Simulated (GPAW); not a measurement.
# The band structure of BaO₂

BaO₂ in the tetragonal space group I4/mmm, with a = 3.802 Å and c = 6.779 Å. The plot shows bands taken from an LDA calculation by GPAW (a plane-wave cutoff of 600 eV). Dots are the computed points. Zero is the top of the valence band.

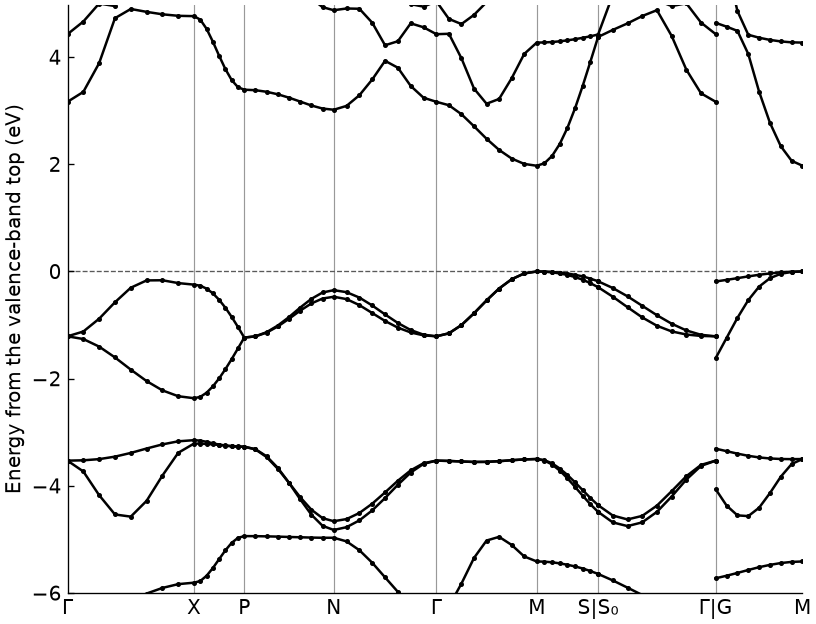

Both band edges lie at M on this path. The smallest gap on the path, 1.97 eV, is a vertical one to within 0.01 eV. The uppermost set of filled bands, two in number, spans 2.4 eV on these lines. LDA as a rule gives too small a gap, so the measured one is probably larger. Spin–orbit coupling isn't included.

Wall times in the study that this comes from, which may hold more runs than are used here (GPAW, LDA, BaO2, 3 atoms, cutoff 600 eV), all on 4 MPI ranks of Arm Neoverse V2, shared host:

| run | k-mesh | wall time |
| --- | --- | --- |
| SCF | 8×8×8 | 9.1 s |
| bands | – | 10 s |

Each time is that of one step. Some steps read the files of earlier runs, which need not all be listed here.
